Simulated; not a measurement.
# GaPNH (triplet): inputs that go wrong

2 inputs are run for GaPNH (triplet) as typed; the log has to tell whether the result can be used and what must change.

The runs use an electronic-structure code, Gaussian basis; the settings change from run to run.

35 further runs of the same task are left out: 8 for a known fault of the program, 9 that didn't finish, 18 set aside as unsound or not needed. Runs told in other sessions of the task aren't counted.

**1. The system**

The geometry is a PBE0/def2-TZVP stationary point (not a proven minimum). No spin-orbit coupling is included. The filled d shell of Ga may be among the frozen orbitals whatever the setting's name suggests.

4 atoms, charge 0, spin multiplicity 3.

Atoms are counted from 1 here; the program's logs count them from 0.

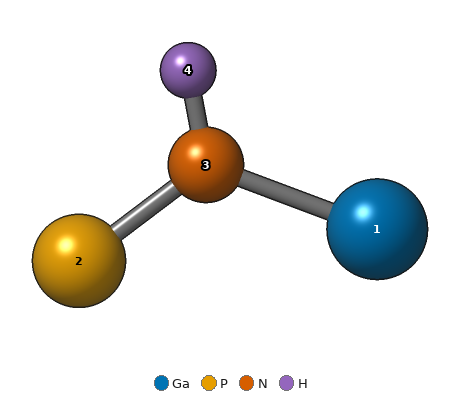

The structure; gallium blue, phosphorus amber, nitrogen orange, hydrogen purple; atoms are numbered from 1 in the order of the file.

**2. Input 1**

in.yaml reads:

```yaml
crystal:
  periodic: [false, false, false]
  atoms:
    - {symbol: Ga, position_ang: [0.000000, 0.068058, 1.074262]}
    - {symbol: P, position_ang: [0.000000, 0.224776, -2.080757]}
    - {symbol: N, position_ang: [0.000000, -0.712125, -0.687525]}
    - {symbol: H, position_ang: [0.000000, -1.719206, -0.815467]}
basis:
  gaussian: {orbitals: cc-pVDZ}
magnetization: {spin_polarized: true, initial_magnetization: 3}
hamiltonian: {xc: hf}
scf: {lower_state_search: off}
output: {forces: true, orbitals: {seedname: orbitals}}
```

On the command line:

```
$ dft run in.yaml --threads 1 --pin off --events-out ev --progress --plain --max-ram 2393MiB
```

Standard output:

```text
Error: a molecule whose nuclei and cores have a total charge of 54 cannot have a net charge of 0 together with 3 unpaired electrons
```

It took 0.03 s on 1 thread of Arm Neoverse V1, shared host.

What is wrong: The run was refused. The number of unpaired electrons doesn't fit the electron count. To mend it, make charge and initial_magnetization agree.

**3. Input 2**

in.yaml reads:

```yaml
crystal:
  periodic: [false, false, false]
  atoms:
    - {symbol: Ga, position_ang: [0.000000, 0.068058, 1.074262]}
    - {symbol: P, position_ang: [0.000000, 0.224776, -2.080757]}
    - {symbol: N, position_ang: [0.000000, -0.712125, -0.687525]}
    - {symbol: H, position_ang: [0.000000, -1.719206, -0.815467]}
basis:
  gaussian: {orbitals: 6-31G}
magnetization: {spin_polarized: false, initial_magnetization: 2}
correlation: {method: fic_mrcisd_q, electrons: valence, active_space: {window: {electrons: 2, orbitals: 200}}}
accuracy: high
```

Launched as before.

Standard output:

```text
Functional definition: HF
  name "HF"
  cite "Fock, Z. Phys. 61, 126 (1930) doi:10.1007/BF01340294"
  parent pbe
  exchange = exact_x
  correlation = 0
1027 factors; integrals over basis functions are off by at most 6.6e-9 eV
mean field evaluation 1: about -63090.9190 eV, gradient 2.7e1 eV
mean field evaluation 2: about -63091.0330 eV, gradient 2.7e1 eV
mean field evaluation 4: about -63093.0535 eV, gradient 4.0e0 eV
mean field evaluation 8: about -63093.1327 eV, gradient 3.1e-1 eV
mean field evaluation 16: about -63093.1336 eV, gradient 7.1e-8 eV
mean field -63093.13358089 eV, -2318.6298930359 hartree, gradient 7.1e-8 eV, S^2 2.000000; 0 other end points of the search recorded, 0 dependent functions left out
reference -63093.13358089 eV, -2318.6298930359 hartree; 28, 26 occupied and 25, 27 virtual orbitals, 1027 factors
Error: 2 electrons in 200 orbitals form no window around the highest filled level of the reference
```

It took 1.4 s on 1 thread of Arm Neoverse V1, shared host.

What is wrong: The run stopped with an error. The active window can't be built from these electrons and orbitals. To mend it, choose counts that fit the spin, the electrons and the basis.

**4. Summary**

```csv
input,level,ended,cause,time
1,HF (UHF)/cc-pVDZ,refused,the number of unpaired electrons doesn't fit the electron count,0.03 s
2,"MRCISD+Q(2,200)/6-31G",stopped by an error,the active window can't be built from these electrons and orbitals,1.4 s
```

1 refused, 1 stopped by an error.
